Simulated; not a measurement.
**Geometry relaxation of Al$_{9}$C (part 1 of 2)**

Al$_{9}$C (slab, 10 atoms in the cell), computed with DFT LDA, scalar-relativistic, plane waves, PAW, PAW set soft_1, no spin polarisation.

The structure derives from a Materials Project entry. The input holds or restrains some coordinates. Forces given for the steps count only the free coordinates.

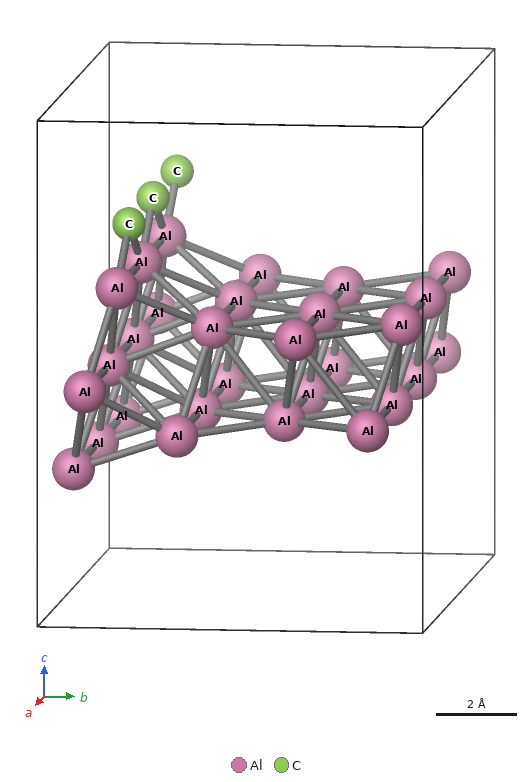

Fig. 1: The starting structure (ball-and-stick view of the 3 × 1 repeat of the cell, with the vacuum cut short, seen slightly off an axis). An atom can appear more than once, as a periodic image.

Summary:

| quantity | value |
| --- | --- |
| outcome | converged under the restraints of the input |
| electrons treated | 31 |
| free energy | −4850.9283 eV |
| work function, top face | 6.04 eV |
| work function, bottom face | 4.36 eV |
| Fermi energy | −1.435 eV |
| gap on the k-point mesh | none (metallic) |
| final volume | 544.03 Å³ |
| work function (upper face) | 6.04 eV |
| largest force (length of the vector) at the end, held atoms and coordinates included | 0.210 eV/Å |
| hardware | 1 thread of Intel Xeon (Sapphire Rapids), 32 GiB of memory available, shared host |
| wall time | 59 s |
| peak memory | 0.61 GiB |

The program warns: the PAW datasets were made with another functional.

Input file:
```yaml
crystal:
  lattice:
    - [2.8143536326, 0.0, 0.0]
    - [-1.4071768163, 9.5634256248, 0.0]
    - [0.0, 0.0, 20.2131463436]
  atoms:
    - { symbol: Al, position: [0.5324759326, 0.0649518653, 0.1978910127] }
    - { symbol: Al, position: [0.6710075713, 0.3420151426, 0.2464736538] }
    - { symbol: Al, position: [0.298713899, 0.597427798, 0.2561901821] }
    - { symbol: Al, position: [0.9264202268, 0.8528404535, 0.2659067103] }
    - { symbol: Al, position: [0.0640981818, 0.1277695599, 0.3147082984] }
    - { symbol: Al, position: [0.2001433748, 0.404122731, 0.3697774342] }
    - { symbol: Al, position: [0.8288160561, 0.6593603481, 0.3773112602] }
    - { symbol: Al, position: [0.4528633001, 0.9111083554, 0.3861169009] }
    - { symbol: Al, position: [0.5927179094, 0.1815339305, 0.4310633385] }
    - { symbol: C, position: [1.0927179094, 0.1815339305, 0.4966931787] }
basis:
  ecutwfc: 420
kpoints:
  mp_grid: { grid: [10, 3, 1] }
hamiltonian:
  xc: lda
  pseudopotentials: { kind: paw, paw: { folder: soft_1 } }
scf:
  occupations: { method: gaussian, width: 0.1 }
output:
  forces: true
  eigenvalues: true
relax:
  adjacent_minimum: "off"
  f_tol: 0.025
  max_steps: 16
  constraints: [{ sites: [0, 1, 2, 3, 4, 5, 6, 7, 8] }, { sites: [9], fix: xy }]
efield:
  axis: 3
  dipole_correction: true
  ramp_width: 0.04
```

Run as:
```bash
dft run input.yaml --threads 1 --pin off --max-ram 3072MiB --backend cpu --events-out ev --progress --plain --runs-dir out
```

Log:
```
Warning: [file] the record states the generating functional pbe (its physics header spells it `PBE`), which answers neither for hamiltonian.xc's functional nor for the lda family's — results may be inconsistent (PPs are generated against a specific XC)
Warning: [file] the record states the generating functional pbe (its physics header spells it `PBE`), which answers neither for hamiltonian.xc's functional nor for the lda family's — results may be inconsistent (PPs are generated against a specific XC)
Engine: dft, x86_64-unknown-linux-gnu
Pseudopotentials: kind: paw
Pseudopotential: Al, paw, valence charge 3, recommended cutoff 420 eV (normal), [file]
Pseudopotential: C, paw, valence charge 4, recommended cutoff 420 eV (normal), [file]
Functional definition: SPW92
  exchange = slater_x
  correlation = pw_c
Crystal: 10 atoms, lattice volume = 544.034 Å³
Basis set: ecut = 420 eV, 10649 PW (Γ)
Bands: 26, of which v1, the nominal top of the filled ones, is band 16 counted from 1 (15 counted from 0)
Symmetry: 1 space group operations
Space group: P1 (ITA 1), of the structure as read, at distance tolerance 8.2e-5 Å
k-points: 16 of 30 (time reversal used)
Non-local potential: Al, projectors of the file, l = 0: 2, l = 1: 2, l = 2: 1
Non-local potential: C, projectors of the file, l = 0: 2, l = 1: 2, l = 2: 1
PAW form: soft (Blöchl's): semilocal exchange-correlation on the pseudo side does not see the compensation charge
PAW frozen core: Al, regenerated for the run's functional, and the local potential with it (the file was generated under x = pbe(κ = 0.804, μ = 0.2195149727645171), c = pbe(β = 0.06672455060314922))
PAW frozen core: C, regenerated for the run's functional, and the local potential with it (the file was generated under x = pbe(κ = 0.804, μ = 0.2195149727645171), c = pbe(β = 0.06672455060314922))
PAW one-centre angular grid: Al, 110 points (default); XC on 64 Gauss nodes
PAW one-centre angular grid: C, 110 points (default); XC on 64 Gauss nodes
Initial density: superposition of atomic densities (neutral atoms: chi_scale 0, normalization atom)
Initial wavefunctions: pseudopotential atomic-orbital guess
Functional: x = slater, c = lda
SCF iter   1: F=—  HF=-4855.116091 eV  |F-HF|=—  |Δ(HF+E_count)|=         —  Δρ=4.36e-2  dr2=5.42e1  ethr=3.10e-3  p=0.000 e·Å  D=2.74e-8 V/Å  ΔV_dip=-0.00 eV  dr2_dipole=1.34e1  V_vac-E_F(+/−)=7.10/7.10 eV  ⟨swp⟩=9.0  Hψ=2928  notcnv=0  defer=2
efield: sawtooth ramp at fractional position 0.8273 (placed from the atoms, in the widest stretch of the axis that holds none; the zero of the levels goes with the place), width 0.0400; the density the first Hamiltonian is built on has a dipole p = 0.000 e·Å; the dipole correction subtracts the counter field D = 2.74e-8 V/Å, which shifts the + side's vacuum level by -0.00 eV against the − side's; the planar-averaged density in the ramp window peaks in size at 5.2e-8 e/Å³
preconditioner: auto → LDOS  [metal: Δε(μ)=0.054 eV  Ē_g=6.672 eV  σ=0.100 eV  W_gap=0.30  n_scr=46 (ndim 8)  ℏωp=8.9 eV  f_vac=0.538  D(μ)=4.75/eV (n_scr^D=22)  β→1.0]
SCF iter   2: F=—  HF=-4856.131903 eV  |F-HF|=—  |Δ(HF+E_count)|=    1.02e0  Δρ=5.03e-2  dr2=8.44e1  ethr=3.10e-3  p=-0.452 e·Å  D=-1.50e-1 V/Å  ΔV_dip=3.04 eV  dr2_dipole=2.11e1  V_vac-E_F(+/−)=6.70/3.66 eV  ⟨swp⟩=4.9  Hψ=1305  notcnv=0  defer=57
SCF iter   3: F=—  HF=-4851.263469 eV  |F-HF|=—  |Δ(HF+E_count)|=    4.87e0  Δρ=1.62e-2  dr2=7.02e0  ethr=3.10e-3  p=-0.209 e·Å  D=-6.94e-2 V/Å  ΔV_dip=1.40 eV  dr2_dipole=1.21e0  V_vac-E_F(+/−)=6.15/4.75 eV  ⟨swp⟩=3.1  Hψ=1014  notcnv=0  defer=61
SCF iter   4: F=—  HF=-4850.954254 eV  |F-HF|=—  |Δ(HF+E_count)|=   3.09e-1  Δρ=5.24e-3  dr2=5.72e-1  ethr=3.10e-3  p=-0.231 e·Å  D=-7.67e-2 V/Å  ΔV_dip=1.55 eV  dr2_dipole=8.78e-2  V_vac-E_F(+/−)=6.05/4.50 eV  ⟨swp⟩=2.2  Hψ=763  notcnv=0  defer=53
SCF iter   5: F=—  HF=-4850.924036 eV  |F-HF|=—  |Δ(HF+E_count)|=   3.02e-2  Δρ=1.64e-3  dr2=7.85e-2  ethr=1.85e-3  p=-0.240 e·Å  D=-7.98e-2 V/Å  ΔV_dip=1.61 eV  dr2_dipole=2.03e-2  V_vac-E_F(+/−)=6.07/4.45 eV  ⟨swp⟩=1.1  Hψ=455  notcnv=0  defer=55
SCF iter   6: F=—  HF=-4850.920986 eV  |F-HF|=—  |Δ(HF+E_count)|=   3.05e-3  Δρ=3.27e-4  dr2=6.68e-4  ethr=2.53e-4  p=-0.252 e·Å  D=-8.37e-2 V/Å  ΔV_dip=1.69 eV  dr2_dipole=2.50e-5  V_vac-E_F(+/−)=6.06/4.37 eV  ⟨swp⟩=1.3  Hψ=368  notcnv=0  defer=55
SCF iter   7: F=—  HF=-4850.920739 eV  |F-HF|=—  |Δ(HF+E_count)|=   2.46e-4  Δρ=8.94e-5  dr2=4.14e-5  ethr=2.15e-6  p=-0.252 e·Å  D=-8.38e-2 V/Å  ΔV_dip=1.69 eV  dr2_dipole=1.41e-7  V_vac-E_F(+/−)=6.06/4.36 eV  ⟨swp⟩=2.0  Hψ=643  notcnv=0  defer=55
SCF iter   8: F=-4850.920753 eV  HF=-4850.920758 eV  |F-HF|=4.36e-6  |Δ(HF+E_count)|=   1.87e-5  Δρ=2.87e-5  dr2=7.81e-6  ethr=5.04e-8  p=-0.252 e·Å  D=-8.38e-2 V/Å  ΔV_dip=1.69 eV  dr2_dipole=1.58e-7  V_vac-E_F(+/−)=6.06/4.36 eV  ⟨swp⟩=20.6  Hψ=3189  notcnv=0
SCF 1 converged in 8 iterations: F = -4850.920753 eV  dr2 = 7.81e-6
  greatest PAW one-centre occupation: 0.723 electrons in one spin orbital (limit 2), on the C atom at site 9 (counted from 0), in its partial waves of l = 0
relax step   1: F+E_penalty+E_count = -4850.92075344 eV  Δ(F+E_penalty+E_count) = +0.000e0 eV  max|allowed force component| = 3.871e-1 eV/Å  Δτ_max = 0.0000 Å  (8 SCF iters, dr2 threshold 1.56e-5 eV, accepted)
Initial density: handed on by an earlier stage of this run
Initial wavefunctions: those handed on with the density
iter 1 solved again at ethr=3.20e-5 eV; its pass at ethr=3.10e-3 eV (dr2=9.91e-3 eV) is discarded
SCF iter   1: F=—  HF=-4850.925812 eV  |F-HF|=—  |Δ(HF+E_count)|=         —  Δρ=6.14e-4  dr2=9.90e-3  ethr=3.20e-5  p=-0.252 e·Å  D=-8.38e-2 V/Å  ΔV_dip=1.69 eV  dr2_dipole=1.91e-3  V_vac-E_F(+/−)=6.06/4.37 eV  ⟨swp⟩=1.0  Hψ=1216  notcnv=0  defer=4
efield: sawtooth ramp at fractional position 0.8273 (handed on by an earlier solve), width 0.0400; the density the first Hamiltonian is built on has a dipole p = -0.252 e·Å; the dipole correction subtracts the counter field D = -8.38e-2 V/Å, which shifts the + side's vacuum level by +1.69 eV against the − side's; the planar-averaged density in the ramp window peaks in size at 4.2e-7 e/Å³
preconditioner: auto → LDOS  [metal: Δε(μ)=0.021 eV  Ē_g=6.200 eV  σ=0.100 eV  W_gap=0.12  n_scr=46 (ndim 8)  ℏωp=8.9 eV  f_vac=0.564  D(μ)=3.80/eV (n_scr^D=16)  β→1.0]
SCF iter   2: F=—  HF=-4850.925207 eV  |F-HF|=—  |Δ(HF+E_count)|=   6.06e-4  Δρ=2.57e-4  dr2=1.02e-3  ethr=3.19e-5  p=-0.253 e·Å  D=-8.40e-2 V/Å  ΔV_dip=1.70 eV  dr2_dipole=1.83e-4  V_vac-E_F(+/−)=6.06/4.36 eV  ⟨swp⟩=1.1  Hψ=371  notcnv=0  defer=4
SCF iter   3: F=—  HF=-4850.925211 eV  |F-HF|=—  |Δ(HF+E_count)|=   4.65e-6  Δρ=6.25e-5  dr2=5.94e-5  ethr=3.30e-6  p=-0.252 e·Å  D=-8.38e-2 V/Å  ΔV_dip=1.69 eV  dr2_dipole=5.95e-6  V_vac-E_F(+/−)=6.05/4.36 eV  ⟨swp⟩=2.0  Hψ=576  notcnv=0  defer=4
SCF iter   4: F=-4850.925208 eV  HF=-4850.925211 eV  |F-HF|=3.48e-6  |Δ(HF+E_count)|=   2.06e-7  Δρ=1.91e-5  dr2=5.20e-6  ethr=3.02e-8  p=-0.251 e·Å  D=-8.36e-2 V/Å  ΔV_dip=1.69 eV  dr2_dipole=4.34e-7  V_vac-E_F(+/−)=6.05/4.36 eV  ⟨swp⟩=11.8  Hψ=2396  notcnv=0
SCF 2 converged in 4 iterations: F = -4850.925208 eV  dr2 = 5.20e-6
relax step   2: F+E_penalty+E_count = -4850.92520799 eV  Δ(F+E_penalty+E_count) = -4.455e-3 eV  max|allowed force component| = 2.525e-1 eV/Å  Δτ_max = 0.0139 Å  (4 SCF iters, dr2 threshold 9.37e-6 eV, accepted)
SCF iter   1: F=—  HF=-4850.930390 eV  |F-HF|=—  |Δ(HF+E_count)|=         —  Δρ=1.17e-3  dr2=3.45e-2  ethr=1.05e-3  p=-0.251 e·Å  D=-8.36e-2 V/Å  ΔV_dip=1.69 eV  dr2_dipole=6.26e-3  V_vac-E_F(+/−)=6.07/4.38 eV  ⟨swp⟩=1.9  Hψ=731  notcnv=0  defer=37
efield: sawtooth ramp at fractional position 0.8273 (handed on by an earlier solve), width 0.0400; the density the first Hamiltonian is built on has a dipole p = -0.251 e·Å; the dipole correction subtracts the counter field D = -8.36e-2 V/Å, which shifts the + side's vacuum level by +1.69 eV against the − side's; the planar-averaged density in the ramp window peaks in size at 4.4e-7 e/Å³
preconditioner: auto → LDOS  [metal: Δε(μ)=0.032 eV  Ē_g=6.210 eV  σ=0.100 eV  W_gap=0.18  n_scr=46 (ndim 8)  ℏωp=8.9 eV  f_vac=0.565  D(μ)=3.75/eV (n_scr^D=16)  β→1.0]
SCF iter   2: F=—  HF=-4850.928476 eV  |F-HF|=—  |Δ(HF+E_count)|=   1.91e-3  Δρ=5.17e-4  dr2=3.87e-3  ethr=1.11e-4  p=-0.251 e·Å  D=-8.36e-2 V/Å  ΔV_dip=1.69 eV  dr2_dipole=5.99e-4  V_vac-E_F(+/−)=6.05/4.36 eV  ⟨swp⟩=1.2  Hψ=548  notcnv=0  defer=42
SCF iter   3: F=—  HF=-4850.928273 eV  |F-HF|=—  |Δ(HF+E_count)|=   2.03e-4  Δρ=1.17e-4  dr2=2.13e-4  ethr=1.25e-5  p=-0.250 e·Å  D=-8.33e-2 V/Å  ΔV_dip=1.68 eV  dr2_dipole=1.83e-5  V_vac-E_F(+/−)=6.05/4.36 eV  ⟨swp⟩=2.0  Hψ=575  notcnv=0  defer=42
SCF iter   4: F=—  HF=-4850.928266 eV  |F-HF|=—  |Δ(HF+E_count)|=   7.25e-6  Δρ=3.41e-5  dr2=1.59e-5  ethr=6.87e-7  p=-0.250 e·Å  D=-8.31e-2 V/Å  ΔV_dip=1.68 eV  dr2_dipole=8.43e-7  V_vac-E_F(+/−)=6.04/4.36 eV  ⟨swp⟩=1.6  Hψ=404  notcnv=0  defer=42
SCF iter   5: F=-4850.928268 eV  HF=-4850.928268 eV  |F-HF|=3.15e-8  |Δ(HF+E_count)|=   2.50e-6  Δρ=7.99e-6  dr2=4.41e-7  ethr=1.29e-8  p=-0.249 e·Å  D=-8.29e-2 V/Å  ΔV_dip=1.68 eV  dr2_dipole=2.29e-8  V_vac-E_F(+/−)=6.04/4.36 eV  ⟨swp⟩=12.8  Hψ=2524  notcnv=0
SCF 3 converged in 5 iterations: F = -4850.928268 eV  dr2 = 4.41e-7
relax step   3: F+E_penalty+E_count = -4850.92826826 eV  Δ(F+E_penalty+E_count) = -3.060e-3 eV  max|allowed force component| = 1.073e-2 eV/Å  Δτ_max = 0.0252 Å  (5 SCF iters, dr2 threshold 3.98e-6 eV, accepted)
iter 1 solved again at ethr=1.42e-9 eV; its pass at ethr=3.10e-3 eV (dr2=4.41e-7 eV) is discarded
SCF iter   1: F=—  HF=-4850.928268 eV  |F-HF|=—  |Δ(HF+E_count)|=         —  Δρ=7.98e-6  dr2=4.41e-7  ethr=1.42e-9  p=-0.249 e·Å  D=-8.29e-2 V/Å  ΔV_dip=1.68 eV  dr2_dipole=2.28e-8  V_vac-E_F(+/−)=6.04/4.36 eV  ⟨swp⟩=1.0  Hψ=1216  notcnv=0
efield: sawtooth ramp at fractional position 0.8273 (handed on by an earlier solve), width 0.0400; the density the first Hamiltonian is built on has a dipole p = -0.249 e·Å; the dipole correction subtracts the counter field D = -8.29e-2 V/Å, which shifts the + side's vacuum level by +1.68 eV against the − side's; the planar-averaged density in the ramp window peaks in size at 4.7e-7 e/Å³
preconditioner: auto → LDOS  [metal: Δε(μ)=0.024 eV  Ē_g=6.205 eV  σ=0.100 eV  W_gap=0.13  n_scr=46 (ndim 8)  ℏωp=8.9 eV  f_vac=0.565  D(μ)=3.68/eV (n_scr^D=16)  β→1.0]
SCF iter   2: F=—  HF=-4850.928268 eV  |F-HF|=—  |Δ(HF+E_count)|=   2.39e-7  Δρ=5.18e-6  dr2=3.08e-7  ethr=1.42e-9  p=-0.249 e·Å  D=-8.29e-2 V/Å  ΔV_dip=1.68 eV  dr2_dipole=1.31e-8  V_vac-E_F(+/−)=6.04/4.36 eV  ⟨swp⟩=2.0  Hψ=606  notcnv=0
SCF iter   3: F=-4850.928268 eV  HF=-4850.928268 eV  |F-HF|=4.83e-9  |Δ(HF+E_count)|=   1.26e-8  Δρ=1.32e-6  dr2=1.41e-8  ethr=3.23e-10  p=-0.249 e·Å  D=-8.29e-2 V/Å  ΔV_dip=1.68 eV  dr2_dipole=2.23e-10  V_vac-E_F(+/−)=6.04/4.36 eV  ⟨swp⟩=4.5  Hψ=1713  notcnv=0
SCF 4 converged in 3 iterations: F = -4850.928268 eV  dr2 = 1.41e-8
relax step   4: F+E_penalty+E_count = -4850.92826848 eV  Δ(F+E_penalty+E_count) = -2.254e-7 eV  max|allowed force component| = 1.011e-2 eV/Å  Δτ_max = 0.0000 Å  (3 SCF iters, accepted)
```
